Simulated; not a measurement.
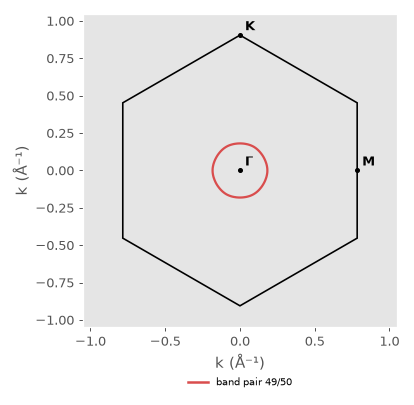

Constant-energy contours of a PbI$_{2}$ monolayer (space group of the slab cell P-3m1), 0.30 eV above the conduction-band minimum (one colour a band).

Theory: DFT PBE, spin-orbit coupling, plane waves, PAW; levels and slopes on a k mesh at the converged density. Non-magnetic. With an inversion centre and no moment every band is doubly degenerate; a pair is shown and named once. Mesh 24×24×1, interpolated with the band slopes. The geometry was not relaxed. The cell comes from a database of computed structures, not from a measurement.

Masses come from a second pass at points close to the extrema; at the energies drawn a band may no longer be parabolic.

Where are the valleys, how many are there, and what are their masses?

Answer. Band pair 49/50 forms the conduction edge. Within this energy: one minimum at Γ, mass 0.32 mₑ in all directions.

And the gap?

Answer. The gap is indirect, 1.77 eV at this level of theory, which underestimates gaps and can reorder valleys that lie close.

Time for the whole run: 7.7 min on 1 thread of Intel(R) Xeon(R) Platinum 8259CL CPU @ 2.50GHz (Skylake/Cascade Lake) (shared host), peak memory 1.5 GiB.
